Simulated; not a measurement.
# AlHgO2: one candidate of a structure search, part 3 of 4

Where does this trial cell of AlHgO2 go when cell and atoms are let free?

DFT PBE, scalar-relativistic, plane waves, PAW. Earlier steps stand in the parts before.

**4. Coarse relaxation, continued**

The end of the coarse run is made exact in the group found at a tolerance of 0.06 Å and reduced to its primitive cell.

input.yaml

```yaml
crystal:
  lattice:
    - [3.6000247275, 0.0, 0.0]
    - [0.0, 3.6000247275, 0.0]
    - [0.0, 0.0, 5.0975946665]
  atoms:
    - { symbol: Al, position: [0.5, 0.5, 0.2672028394] }
    - { symbol: Hg, position: [0.0, 0.0, 0.6614157778] }
    - { symbol: O, position: [0.0, 0.5, 0.3000375014] }
    - { symbol: O, position: [0.5, 0.0, 0.3000375014] }
basis:
  ecutwfc: 420
kpoints:
  mp_grid: { grid: [6, 6, 4] }
hamiltonian:
  xc: pbe
scf:
  occupations: { method: gaussian, width: 0.1 }
  lower_state_search: "off"
output:
  forces: true
  stress: true
  eigenvalues: true
relax:
  adjacent_minimum: "off"
  f_tol: 0.04
  max_steps: 70
  cell: { stress_tol: 0.4 }
```

Command:

```console
dft run input.yaml --threads 1 --pin off --max-ram 2048MiB --backend cpu --events-out ev --progress --plain --runs-dir out
```

Standard output, shortened:

```text
[...]
relax step   3: F+E_penalty+E_count = -15485.74986473 eV  Δ(F+E_penalty+E_count) = +4.823e-4 eV  max|allowed force component| = 3.090e-2 eV/Å  Δτ_max = 0.0000 Å  P = -0.037 GPa  Ω = 65.839 Å³  stress off target by 7.40e-2 GPa  SCF on the basis re-selected at this cell (its energy is not [...]
SCF converged after 4 iterations
Free energy (F): -15485.749865 eV
[...]
E sigma→0 (E₀):  -15485.742430 eV
[...]
    - [1.071931987795487e-33, 3.600338591685598, 5.488291777512893e-33]
    - [-3.538596452262651e-18, 7.771359646374965e-33, 5.079191143954568]
  atoms:
    - { symbol: Al, position: [0.5000000000000001, 0.5000000000000001, 0.2661975390815095] }
    - { symbol: Hg, position: [8.39422183348797e-19, -8.693374064134835e-34, 0.664466989546815] }
    - { symbol: O, position: [-2.8142645948697664e-19, 0.5000000000000001, 0.2990145456858377] }
    - { symbol: O, position: [0.5000000000000001, 2.5411401110548e-34, 0.2990145456858377] }
```

It took 13 s on 1 thread of Arm Neoverse V2, shared host; peak memory 0.36 GiB.

**5. Final relaxation**

The end of the coarse run is made exact in the group found at a tolerance of 0.06 Å and reduced to its primitive cell.

input.yaml

```yaml
crystal:
  lattice:
    - [3.6003385917, 0.0, 0.0]
    - [0.0, 3.6003385917, 0.0]
    - [0.0, 0.0, 5.079191144]
  atoms:
    - { symbol: Al, position: [0.5, 0.5, 0.2661975391] }
    - { symbol: Hg, position: [0.0, 0.0, 0.6644669895] }
    - { symbol: O, position: [0.0, 0.5, 0.2990145457] }
    - { symbol: O, position: [0.5, 0.0, 0.2990145457] }
basis:
  ecutwfc: 420
kpoints:
  mp_grid: { grid: [14, 14, 10] }
hamiltonian:
  xc: pbe
scf:
  occupations: { method: gaussian, width: 0.1 }
output:
  forces: true
  stress: true
  eigenvalues: true
  write_density: true
  write_potential: true
  elf: true
  volumetric_format: npy
relax:
  adjacent_minimum: "off"
  f_tol: 0.01
  max_steps: 80
  cell: { stress_tol: 0.05 }
```

Command:

```console
dft run input.yaml --threads 1 --pin off --max-ram 2048MiB --backend cpu --events-out ev --progress --plain --runs-dir out
```

Standard output:

```text
Warning: RAYON_NUM_THREADS=1 ignored (pool sized by the plan → 1); use --threads N
[... 10 set-up lines as earlier in the session ...]
Crystal: 4 atoms, lattice volume = 65.839 Å³
Basis set: ecut = 420 eV, 1281 PW (Γ), exchange–correlation on 50×50×72 points (8 copies of the dense FFT grid, shifted against one another)
Bands: 22, of which v1, the nominal top of the filled ones, is band 18 counted from 1 (17 counted from 0)
[... 1 set-up line as earlier in the session ...]
Space group: P4mm (ITA 99), of the structure as read, at distance tolerance 4.0e-5 Å
k-points: 216 of 1960 (time reversal used)
[... 10 set-up lines as earlier in the session ...]
SCF iter   1: F=—  HF=-15485.755822 eV  |F-HF|=—  |Δ(HF+E_count)|=         —  Δρ=3.79e-3  dr2=8.59e-3  ethr=1.77e-3  ⟨swp⟩=5.6  Hψ=21340  notcnv=0
preconditioner: auto → LDOS  [metal: Δε(μ)=0.012 eV  Ē_g=11.319 eV  σ=0.100 eV  W_gap=0.07  n_scr=14 (ndim 8)  ℏωp=23.8 eV  f_vac=0.035  D(μ)=2.08/eV (n_scr^D=14)  β→1.0]
SCF iter   2: F=—  HF=-15485.758684 eV  |F-HF|=—  |Δ(HF+E_count)|=   2.86e-3  Δρ=3.16e-3  dr2=7.18e-3  ethr=2.45e-5  ⟨swp⟩=2.0  Hψ=9998  notcnv=0  defer=14
SCF iter   3: F=—  HF=-15485.756499 eV  |F-HF|=—  |Δ(HF+E_count)|=   2.19e-3  Δρ=4.99e-4  dr2=2.47e-4  ethr=2.05e-5  ⟨swp⟩=2.0  Hψ=7991  notcnv=0  defer=14
SCF iter   4: F=—  HF=-15485.756503 eV  |F-HF|=—  |Δ(HF+E_count)|=   3.62e-6  Δρ=1.31e-4  dr2=1.81e-5  ethr=7.05e-7  ⟨swp⟩=2.1  Hψ=6997  notcnv=0  defer=14
SCF iter   5: F=—  HF=-15485.757066 eV  |F-HF|=—  |Δ(HF+E_count)|=   5.63e-4  Δρ=4.08e-5  dr2=1.34e-6  ethr=5.18e-8  ⟨swp⟩=2.0  Hψ=7643  notcnv=0  defer=14
SCF iter   6: F=—  HF=-15485.757066 eV  |F-HF|=—  |Δ(HF+E_count)|=   4.98e-8  Δρ=1.68e-5  dr2=2.03e-7  ethr=3.82e-9  ⟨swp⟩=2.1  Hψ=7477  notcnv=0  defer=14
SCF iter   7: F=-15485.757066 eV  HF=-15485.757066 eV  |F-HF|=2.61e-9  |Δ(HF+E_count)|=   9.72e-9  Δρ=3.66e-6  dr2=7.01e-9  ethr=2.86e-10  ⟨swp⟩=8.1  Hψ=28857  notcnv=0
SCF 1 converged in 7 iterations: F = -15485.757066 eV  dr2 = 7.01e-9
relax step   1: F+E_penalty+E_count = -15485.75706594 eV  Δ(F+E_penalty+E_count) = +0.000e0 eV  max|allowed force component| = 1.136e-1 eV/Å  Δτ_max = 0.0000 Å  P = -0.015 GPa  Ω = 65.839 Å³  (7 SCF iters, dr2 threshold 1.00e-7 eV, accepted)
[... from here on, the SCF cycles and remarks between the steps are left out ...]
relax step   2: F+E_penalty+E_count = -15485.76092482 eV  Δ(F+E_penalty+E_count) = -3.859e-3 eV  max|allowed force component| = 8.086e-2 eV/Å  Δτ_max = 0.0172 Å  P = -0.300 GPa  Ω = 66.177 Å³  energy of the carried Pulay correction = -8.321e-4 eV  (6 SCF iters, dr2 threshold 4.00e-7 eV, accepted)
relax step   3: F+E_penalty+E_count = -15485.78243082 eV  Δ(F+E_penalty+E_count) = -2.151e-2 eV  max|allowed force component| = 2.001e-1 eV/Å  Δτ_max = 0.1015 Å  P = +0.496 GPa  Ω = 67.579 Å³  energy of the carried Pulay correction = -4.240e-3 eV  (8 SCF iters, dr2 threshold 4.00e-7 eV, accepted)
relax step   4: F+E_penalty+E_count = -15485.80093299 eV  Δ(F+E_penalty+E_count) = -1.850e-2 eV  max|allowed force component| = 3.182e-1 eV/Å  Δτ_max = 0.1298 Å  P = +0.702 GPa  Ω = 69.535 Å³  energy of the carried Pulay correction = -8.875e-3 eV  (7 SCF iters, dr2 threshold 4.00e-7 eV, accepted)
relax step   5: F+E_penalty+E_count = -15485.81714098 eV  Δ(F+E_penalty+E_count) = -1.621e-2 eV  max|allowed force component| = 3.556e-1 eV/Å  Δτ_max = 0.1945 Å  P = +0.802 GPa  Ω = 70.154 Å³  energy of the carried Pulay correction = -1.031e-2 eV  (7 SCF iters, dr2 threshold 4.00e-7 eV, accepted)
relax step   6: F+E_penalty+E_count = -15485.83445666 eV  Δ(F+E_penalty+E_count) = -1.732e-2 eV  max|allowed force component| = 5.455e-2 eV/Å  Δτ_max = 0.0522 Å  P = -0.051 GPa  Ω = 68.916 Å³  energy of the carried Pulay correction = -7.423e-3 eV  (6 SCF iters, dr2 threshold 4.00e-7 eV, accepted)
relax step   7: F+E_penalty+E_count = -15485.83793603 eV  Δ(F+E_penalty+E_count) = -3.479e-3 eV  max|allowed force component| = 9.234e-4 eV/Å  Δτ_max = 0.0133 Å  P = +0.061 GPa  Ω = 69.782 Å³  energy of the carried Pulay correction = -9.451e-3 eV  (6 SCF iters, dr2 threshold 4.00e-7 eV, accepted)
relax step   8: F+E_penalty+E_count = -15485.83736448 eV  Δ(F+E_penalty+E_count) = +5.716e-4 eV  max|allowed force component| = 2.434e-4 eV/Å  Δτ_max = 0.0013 Å  P = -0.049 GPa  Ω = 70.110 Å³  energy of the carried Pulay correction = -1.021e-2 eV  (5 SCF iters, dr2 threshold 1.14e-7 eV, accepted)
relax step   9: F+E_penalty+E_count = -15485.87714540 eV  Δ(F+E_penalty+E_count) = -3.978e-2 eV  max|allowed force component| = 2.488e-4 eV/Å  Δτ_max = 0.0000 Å  P = +0.690 GPa  Ω = 70.110 Å³  stress off target by 1.79e0 GPa  SCF on the basis re-selected at this cell (its energy is not comparable with the rows above)  (8 SCF iters)
relax step  10: F+E_penalty+E_count = -15485.89228050 eV  Δ(F+E_penalty+E_count) = -1.514e-2 eV  max|allowed force component| = 1.457e-3 eV/Å  Δτ_max = 0.0002 Å  P = +0.299 GPa  Ω = 72.437 Å³  energy of the carried Pulay correction = -5.302e-3 eV  (5 SCF iters, dr2 threshold 4.00e-7 eV, accepted)
relax step  11: F+E_penalty+E_count = -15485.88953496 eV  Δ(F+E_penalty+E_count) = +2.746e-3 eV  max|allowed force component| = 2.505e-4 eV/Å  Δτ_max = 0.0002 Å  P = -0.251 GPa  Ω = 75.240 Å³  energy of the carried Pulay correction = -1.147e-2 eV  (6 SCF iters, dr2 threshold 4.00e-7 eV, accepted)
relax step  12: F+E_penalty+E_count = -15485.89341487 eV  Δ(F+E_penalty+E_count) = -3.880e-3 eV  max|allowed force component| = 6.319e-5 eV/Å  Δτ_max = 0.0004 Å  P = +0.053 GPa  Ω = 74.152 Å³  energy of the carried Pulay correction = -9.111e-3 eV  (5 SCF iters, dr2 threshold 4.00e-7 eV, accepted)
relax step  13: F+E_penalty+E_count = -15485.89327377 eV  Δ(F+E_penalty+E_count) = +1.411e-4 eV  max|allowed force component| = 1.994e-4 eV/Å  Δτ_max = 0.0001 Å  P = -0.003 GPa  Ω = 74.222 Å³  energy of the carried Pulay correction = -9.261e-3 eV  (4 SCF iters, dr2 threshold 1.14e-8 eV, accepted)
relax step  14: F+E_penalty+E_count = -15485.91130051 eV  Δ(F+E_penalty+E_count) = -1.803e-2 eV  max|allowed force component| = 2.214e-4 eV/Å  Δτ_max = 0.0000 Å  P = +0.362 GPa  Ω = 74.222 Å³  stress off target by 7.60e-1 GPa  SCF on the basis re-selected at this cell (its energy is not comparable with the rows above)  (7 SCF iters)
relax step  15: F+E_penalty+E_count = -15485.91303963 eV  Δ(F+E_penalty+E_count) = -1.739e-3 eV  max|allowed force component| = 1.165e-3 eV/Å  Δτ_max = 0.0005 Å  P = +0.199 GPa  Ω = 75.559 Å³  energy of the carried Pulay correction = -3.186e-3 eV  (5 SCF iters, dr2 threshold 4.00e-7 eV, accepted)
relax step  16: F+E_penalty+E_count = -15485.91071970 eV  Δ(F+E_penalty+E_count) = +2.320e-3 eV  max|allowed force component| = 7.945e-4 eV/Å  Δτ_max = 0.0020 Å  P = +0.015 GPa  Ω = 77.159 Å³  energy of the carried Pulay correction = -7.592e-3 eV  (5 SCF iters, dr2 threshold 4.00e-7 eV, accepted)
relax step  17: F+E_penalty+E_count = -15485.92040190 eV  Δ(F+E_penalty+E_count) = -9.682e-3 eV  max|allowed force component| = 5.444e-4 eV/Å  Δτ_max = 0.0000 Å  P = +0.081 GPa  Ω = 77.159 Å³  stress off target by 2.55e-1 GPa  SCF on the basis re-selected at this cell (its energy is not comparable with the rows above)  (7 SCF iters)
relax step  18: F+E_penalty+E_count = -15485.91921750 eV  Δ(F+E_penalty+E_count) = +1.184e-3 eV  max|allowed force component| = 1.319e-3 eV/Å  Δτ_max = 0.0005 Å  P = +0.029 GPa  Ω = 78.126 Å³  energy of the carried Pulay correction = -2.178e-3 eV  (5 SCF iters, dr2 threshold 1.63e-7 eV, accepted)
relax step  19: F+E_penalty+E_count = -15485.91848934 eV  Δ(F+E_penalty+E_count) = +7.282e-4 eV  max|allowed force component| = 2.870e-3 eV/Å  Δτ_max = 0.0018 Å  P = +0.002 GPa  Ω = 78.459 Å³  energy of the carried Pulay correction = -2.972e-3 eV  (6 SCF iters, dr2 threshold 1.03e-8 eV, accepted)
relax step  20: F+E_penalty+E_count = -15485.92178276 eV  Δ(F+E_penalty+E_count) = -3.293e-3 eV  max|allowed force component| = 2.875e-3 eV/Å  Δτ_max = 0.0000 Å  P = +0.022 GPa  Ω = 78.459 Å³  stress off target by 8.53e-2 GPa  SCF on the basis re-selected at this cell (its energy is not comparable with the rows above)  (6 SCF iters)
relax step  21: F+E_penalty+E_count = -15485.92097737 eV  Δ(F+E_penalty+E_count) = +8.054e-4 eV  max|allowed force component| = 9.084e-4 eV/Å  Δτ_max = 0.0011 Å  P = +0.001 GPa  Ω = 78.893 Å³  energy of the carried Pulay correction = -9.393e-4 eV  (6 SCF iters, dr2 threshold 1.82e-8 eV, accepted)
relax step  22: F+E_penalty+E_count = -15485.92195518 eV  Δ(F+E_penalty+E_count) = -9.778e-4 eV  max|allowed force component| = 8.825e-4 eV/Å  Δτ_max = 0.0000 Å  P = +0.007 GPa  Ω = 78.893 Å³  stress off target by 3.51e-2 GPa  SCF on the basis re-selected at this cell (its energy is not comparable with the rows above)  (6 SCF iters)
basis re-selected at this cell: Δ(F+E_penalty+E_count) = -9.778e-4 eV, ΔP = +0.006 GPa vs the last step (what re-selecting the basis moved, of the pressure what is left beyond the Pulay correction that the steps carried, after the strain that the cell walked since its last selection, with what the two solves' SCF thresholds leave and, on support functions, any second-order correction that the steps lacked; it is no measure of the basis error at this ecutwfc). This SCF's stress stands 3.51e-2 GPa from its target on what of the cell is left free (relax.cell.stress_tol is 5.00e-2 GPa) and its largest allowed force component is 8.83e-4 eV/Å (relax.f_tol is 1.00e-2 eV/Å): within both
SCF converged after 6 iterations
Free energy (F): -15485.921955 eV
Harris-Foulkes:  -15485.921955 eV  (|F-HF|=0.00e0)
Internal energy: -15485.914389 eV  (E = F + TS)
E sigma→0 (E₀):  -15485.918172 eV
Entropy (-TS):   -0.007566 eV (-1.891 meV/atom)
Fermi energy:    4.483829 eV
--- Per-component energies (eV) ---
  E_band       = -591.000935
  E_kinetic    = 979.516626
  E_local      = -4280.753070  (includes V_loc(G=0)·N_el)
  E_nonlocal   = 179.789406
  E_hartree    = 1764.099199
  E_xc         = -406.278539
  E_vxc        = -477.211085  (∫ρ·V_xc dr)
  E_paw        = -10729.923255  (= ΣΔE_a)
  E_vpaw       = -520.546960  (= ΣTr[D̂ρ^β])
  E_aug_tail   = 0.005772  (compensation charges beyond the density's cutoff)
  E_ewald      = -2992.370529
  E_smearing   = -0.007566  (= −TS)
  E_closure    = -0.000000  (closes the sum)
  Σ components = -15485.921955   (vs F -15485.921955, Δ=0.00e0)
--- Forces (eV/Å), atoms counted from 1 ---
  atom   1  Al    -0.00000000     0.00000000    -0.00088304
  atom   2  Hg    -0.00000000     0.00000000    -0.00008798
  atom   3  O      0.00000000     0.00000000     0.00048448
  atom   4  O      0.00000000     0.00000000     0.00048448
  max |Σ_I F_I| component: 2.07e-6 eV/Å
--- Stress (GPa, compression-positive) ---
       -0.007380      -0.000000      -0.000000
       -0.000000      -0.007380      -0.000000
       -0.000000      -0.000000       0.035115
  P = ⅓ Tr σ = 0.0068 GPa (0.068 kbar)
--- Band table (eV; the first three rows and the last of 216) ---
  k-point 0: bands = ["-108.6469", "-57.1196", "-57.1196", "-57.0626", "-13.7196", "-11.4407", "-1.0458", "-0.8355", "-0.3571", "-0.3571", "-0.3067", "-0.1422", "-0.1422", "0.8626", "0.9330", "3.8955", "4.3389", "4.3389", "8.6752", "9.7056", "13.9385", "13.9385"]
  k-point 1: bands = ["-108.6469", "-57.1196", "-57.1196", "-57.0626", "-13.7195", "-11.4407", "-1.0462", "-0.8356", "-0.3633", "-0.3633", "-0.3067", "-0.1355", "-0.1355", "0.5497", "1.2950", "3.8965", "4.3388", "4.3388", "8.3074", "10.0690", "13.8980", "13.8980"]
  k-point 2: bands = ["-108.6469", "-57.1196", "-57.1196", "-57.0626", "-13.7192", "-11.4407", "-1.0471", "-0.8360", "-0.3782", "-0.3782", "-0.3067", "-0.1196", "-0.1196", "0.2694", "1.7146", "3.8988", "4.3396", "4.3396", "7.6974", "10.6772", "13.7999", "13.7999"]
  k-point 215: bands = ["-108.6467", "-57.1243", "-57.1243", "-57.0619", "-12.3822", "-12.3822", "-2.5786", "-0.9067", "-0.6034", "-0.6034", "-0.2898", "-0.0566", "0.5292", "2.6899", "2.6899", "2.7185", "5.1457", "5.5222", "8.4357", "8.4357", "9.3343", "11.8965"]
--- Relaxed structure (17 steps of the walk, 17 accepted, 5 SCFs on fresh bases) ---
  F+E_penalty+E_count = -15485.92195518 eV   max|allowed force component| = 8.825e-4 eV/Å   (the final SCF, on the basis selected at the relaxed cell)
  cell:  # Å, volume = 78.8926 Å³
    - [3.521120998002817, 0.0, 7.384003108040339e-32]
    - [0.0, 3.521120998002817, 0.0]
    - [1.0417010022359605e-31, 0.0, 6.3631824084545405]
  atoms:
    - { symbol: Al, position: [0.5, 0.5, 0.2571544350865881] }
    - { symbol: Hg, position: [-3.214935895296312e-33, 0.0, 0.7573190389206182] }
    - { symbol: O, position: [1.6474962960215697e-33, 0.5, 0.25711007299639693] }
    - { symbol: O, position: [0.5, 0.0, 0.25711007299639693] }
```

Wall time 13 min (1 thread of Arm Neoverse V2, shared host); peak memory 0.66 GiB.

Step by step:

```csv
step,energy from step 1 (eV/cell),largest force component (eV/Å),pressure (GPa),volume (Å³)
1,0.0000,0.1136,-0.01,65.84
2,-0.0039,0.0809,-0.30,66.18
3,-0.0254,0.2001,0.50,67.58
4,-0.0439,0.3182,0.70,69.53
5,-0.0601,0.3556,0.80,70.15
6,-0.0774,0.0546,-0.05,68.92
7,-0.0809,0.0009,0.06,69.78
8,-0.0803,0.0002,-0.05,70.11
9,-0.1201,0.0002,0.69,70.11
10,-0.1352,0.0015,0.30,72.44
11,-0.1325,0.0003,-0.25,75.24
12,-0.1363,0.0001,0.05,74.15
13,-0.1362,0.0002,0.00,74.22
14,-0.1542,0.0002,0.36,74.22
15,-0.1560,0.0012,0.20,75.56
16,-0.1537,0.0008,0.01,77.16
17,-0.1633,0.0005,0.08,77.16
18,-0.1622,0.0013,0.03,78.13
19,-0.1614,0.0029,0.00,78.46
20,-0.1647,0.0029,0.02,78.46
21,-0.1639,0.0009,0.00,78.89
22,-0.1649,0.0009,0.01,78.89
```

Step 1 is the start. Steps 9, 14, 17, 20, 22 each repeat the geometry before them on a plane-wave basis chosen anew, so the energy can jump there without any move. The walk judges its steps with a correction for the finite basis (Pulay term) that this column leaves out, so accepted steps can climb here and lower ones be refused.

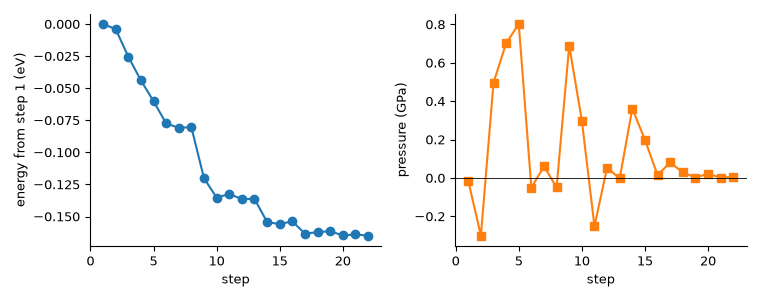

Energy and pressure along the relaxation.

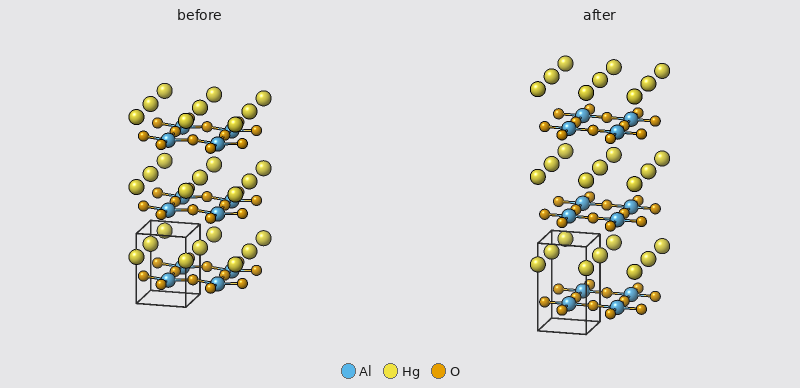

Before and after, at one scale.

|  | before | after | change |
| --- | --- | --- | --- |
| a (Å) | 3.600 | 3.521 | -2.2 % |
| b (Å) | 3.600 | 3.521 | -2.2 % |
| c (Å) | 5.079 | 6.363 | +25.3 % |
| volume (Å³/atom) | 16.46 | 19.72 | +19.8 % |
| shortest distance (Å) | 1.808 | 1.761 | -2.6 % |
| space group (0.01 Å) | P4mm | P4/mmm | changed |

The end holds layers, chains or molecules that no bond joins, and this functional has no dispersion term, so the space between them comes out too large.

The run keeps the 8 symmetry operations of the start, so it could not have lowered the symmetry.

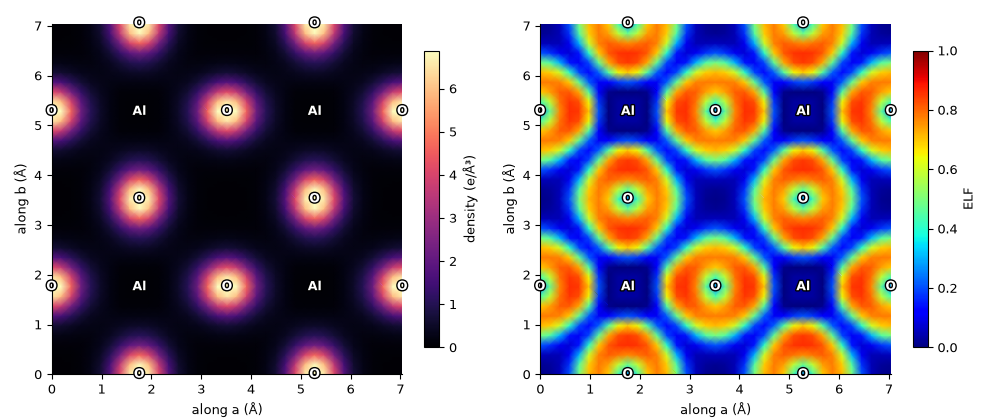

Density (left) and ELF (right) in a lattice plane of the grid's cell (edges 3.52 and 3.52 Å, at 0.257 of the third edge), which holds Al and O. Only atoms in the plane are labelled; the density scale stops at 6.88 e/Å³. Both are smooth fields of the valence electrons: close to the nuclei they are not physical.

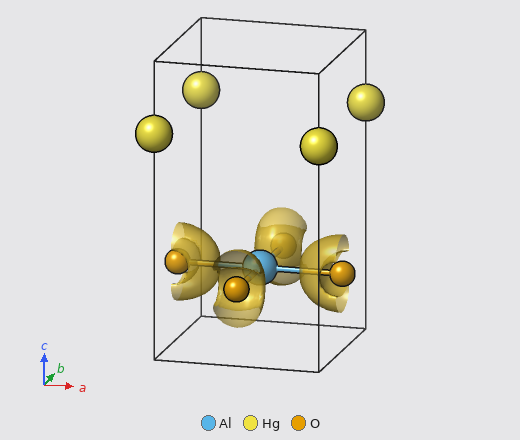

Surface of ELF = 0.80, drawn in one cell.

Maxima of ELF outside the ion cores: 0.86 on the O–Al line, 0.6 Å from O.

**6. Changing settings: dispersion d3bjatm**

input.yaml

```yaml
crystal:
  lattice:
    - [3.521120998, 0.0, 0.0]
    - [0.0, 3.521120998, 0.0]
    - [0.0, 0.0, 6.3631824085]
  atoms:
    - { symbol: Al, position: [0.5, 0.5, 0.2571544351] }
    - { symbol: Hg, position: [0.0, 0.0, 0.7573190389] }
    - { symbol: O, position: [0.0, 0.5, 0.257110073] }
    - { symbol: O, position: [0.5, 0.0, 0.257110073] }
basis:
  ecutwfc: 420
kpoints:
  mp_grid: { grid: [14, 14, 10] }
hamiltonian:
  xc: pbe
  dispersion: d3bjatm
scf:
  occupations: { method: gaussian, width: 0.1 }
output:
  forces: true
  eigenvalues: true
  stress: true
```

Command:

```console
dft run input.yaml --threads 1 --pin off --max-ram 2048MiB --backend cpu --events-out ev --progress --plain --runs-dir out
```

Standard output, shortened:

```text
Warning: RAYON_NUM_THREADS=1 ignored (pool sized by the plan → 1); use --threads N
[...]
[... 5 set-up lines as earlier in the session ...]
[...]
Crystal: 4 atoms, lattice volume = 78.893 Å³
[...]
  atom   1  Al     0.00000000     0.00000000    -0.00086240
  atom   2  Hg    -0.00000000     0.00000000    -0.00009567
  atom   3  O     -0.00000000     0.00000000     0.00048231
  atom   4  O     -0.00000000     0.00000000     0.00048231
[...]
--- Stress (GPa, compression-positive) ---
       -1.249615       0.000000       0.000000
        0.000000      -1.249615       0.000000
        0.000000       0.000000      -1.267531
  P = ⅓ Tr σ = -1.2556 GPa (-12.556 kbar)
--- Band table (eV; the first three rows and the last of 216) ---
[... band rows left out ...]
[...]
```

Run time: 28 s. Hardware: 1 thread of Arm Neoverse V2, shared host; peak memory 0.58 GiB.

```tsv
run	ending	energy change	pressure (GPa)	gap (eV)	force (eV/Å)	cycles	time
step 5	converged	0	0.0	0.00	0.00	-	13 min
variant	converged	-157.5 meV/atom (offset of the dispersion model)	-1.3	0.00	0.00	6	28 s
```

Changing the dispersion term moves the energy by -157.5 meV/atom, and the pressure goes from 0.0 to -1.3 GPa. The dispersion term adds attraction between atoms and pulls the pressure down.

(Part 3 of 4 ends here.)
